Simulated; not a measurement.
# Sn⁴⁺ in [Kr] 4d10: an all-electron calculation

Wanted: eigenvalues, radial structure and energy terms of the tin ion Sn4+.

The numbers are computed with a radial shooting solver on a logarithmic mesh, Libxc functionals (scalar-relativistic Kohn-Sham, SCAN, spin-polarised, spherical densities, finite nucleus), except any that are marked as measured or tabulated.

## 1. The system

| Quantity | Value |
| --- | --- |
| element | tin (Z = 50) |
| charge | +4 |
| electrons | 46 |
| configuration | [Kr] 4d10 |
| nuclear rms radius | 4.6519 fm |

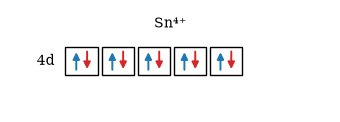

Outer shells as boxes.

## 2. The calculation

The run's settings:

```text
Z 50
configuration [Kr] 4d10 5s0 5p0 4f0 5d0
relativity scalar-relativistic
functional scan,scan
spin polarised
nucleus finite rms 4.6519 fm
c 137.035999084
```

What does the calculation give?

**Answer**, as computed:

| quantity | value |
| --- | --- |
| total energy | -6174.89972 hartree |
| exchange-correlation share of it | 2.67 % |
| −T/E | 1.0441 |
| highest occupied level | 4d, -68.195 eV |
| most extended occupied level | 4d up, <r> = 1.07 bohr |
| radius at density 0.001 e/bohr³ | 2.75 bohr |
| maxima of the radial density | 4 |
| ionisation energy, NIST | 77.03 (exp.) eV |

The radial density shows 4 maxima for 4 occupied principal shells. Relativity lifts −T/E to 1.044. Minus the highest eigenvalue, 68.195 eV, is 89 % of the tabulated ionisation energy (77.03 eV); the potential of a semilocal functional falls off too fast, so its top eigenvalue is too shallow. 

**Sources of the measured values.**

From NIST: ionisation energy of Sn⁴⁺ 77.03 ± 0.04 eV.

Cost: the run behind this took 0.19 s of wall time on one thread (processor not recorded).
